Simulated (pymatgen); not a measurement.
# KLiBeF₄: X-ray and neutron lines compared

KLiBeF₄ in the hexagonal space group P6₃, with a = 5.015 Å and c = 8.571 Å (computed by DFT). Both patterns were computed from this one structure by kinematic theory, for X-rays of 0.6887 Å and neutrons of 1.909 Å (nuclear scattering alone). The axis d doesn’t depend on the wavelength, so lines of the same planes stand at the same place.

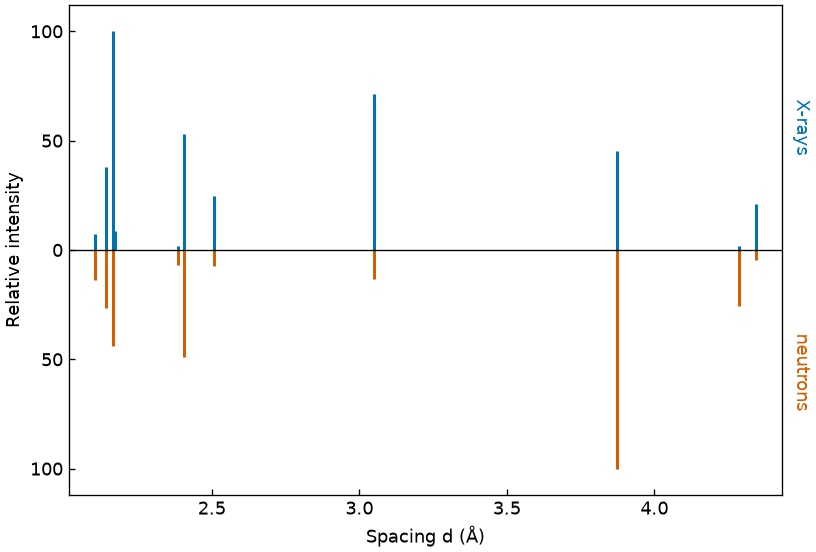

In the range that both cover, (112) (d = 2.164 Å) is the strongest line with X-rays and (101) (d = 3.874 Å) with neutrons. (101) goes from 45 % with X-rays to 100 % with neutrons. (102) goes from 71 % with X-rays to 13 % with neutrons. X-rays scatter from electrons, so K with 19 of them outweighs Li with 3, and the atoms' scattering falls off towards small d. Neutrons scatter from nuclei, without such a fall-off, and with scattering lengths that have nothing to do with the number of electrons: 3.7 fm for K, 5.7 fm for F, 7.8 fm for Be and −1.9 fm for Li. The negative sign of Li means a phase opposite to that of the other nuclei. The X-ray pattern was computed with the atoms at rest, the neutron pattern with B factors of 0.4 to 0.6 Å². Both patterns are scaled to their strongest line in the range shown; lines under about 0.5 % are missing. Whether KLiBeF₄ takes this structure at room conditions isn't tested here.

Run times and hardware (pymatgen, KLiBeF4), all on 1 thread of Arm Neoverse V1, shared host:

| run | wall time |
| --- | --- |
| X-ray powder pattern | 1.6 s |
| neutron powder pattern | 1.6 s |
